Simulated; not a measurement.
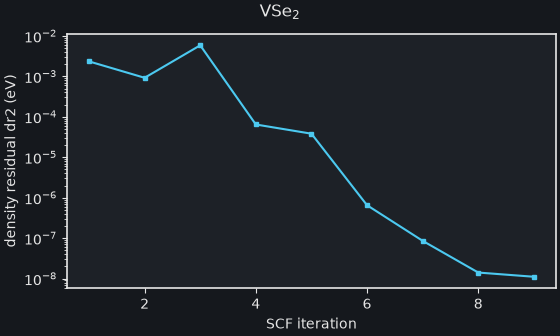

Plot: SCF iterations of a calculation: density residual dr2. VSe2 (Cm, 3 atoms in the cell; atom 3 (Se) moved 0.05 Å along y); DFT PBE, spin-orbit coupling, plane waves, PAW; cutoff 420 eV, 12×12×6 k-mesh, Gaussian smearing of 0.05 eV. The run starts from the density of an earlier run.

It did not finish: the time limit cut it off after 9 iterations. The residual is still falling at the last step (down to 1.1 × 10⁻⁸). The residual starts near 2 × 10⁻³ and ends near 10⁻⁸ eV.

Run time: the PBE single point with spin-orbit coupling behind this was stopped at its time limit after 2.9 min of wall time on 4 threads of Arm Neoverse V2. Shared host; development build.
